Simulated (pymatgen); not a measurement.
# K₂MoCl₆ with part of its K replaced by Cs

K₂MoCl₆ in the cubic space group Fm3̄m, with a = 9.850 Å. Kinematic patterns for Mo Kα radiation (0.7107 Å), with 20 %, 30 % and 50 % of the K atoms replaced at random by Cs. Each pattern is scaled to its strongest line.

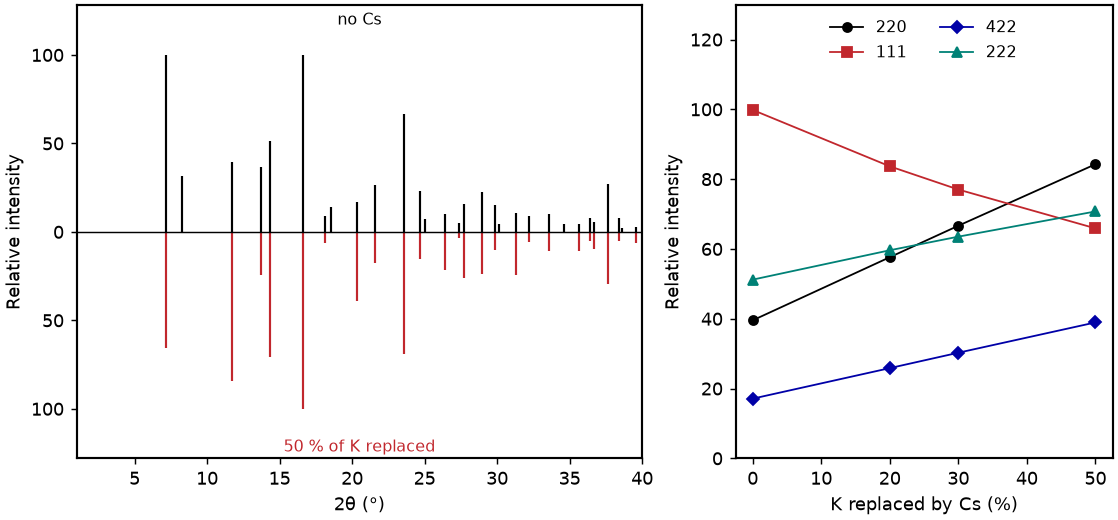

(220) at 11.71° changes most, from 40 % of the strongest line to 84 %. Cs has 55 electrons, K 19, so the site scatters X-rays more strongly, and lines in which it adds to or cancels the other atoms grow or fade. The cell was kept fixed, so the lines stay where they are; in a real solid solution the lattice constants would change too and shift them.

Values given without a source come from calculations.

Run times and hardware (pymatgen, X-ray powder pattern, K2MoCl6): 3 runs, 1.2 s each, on 1 thread of Arm Neoverse V2, shared host.
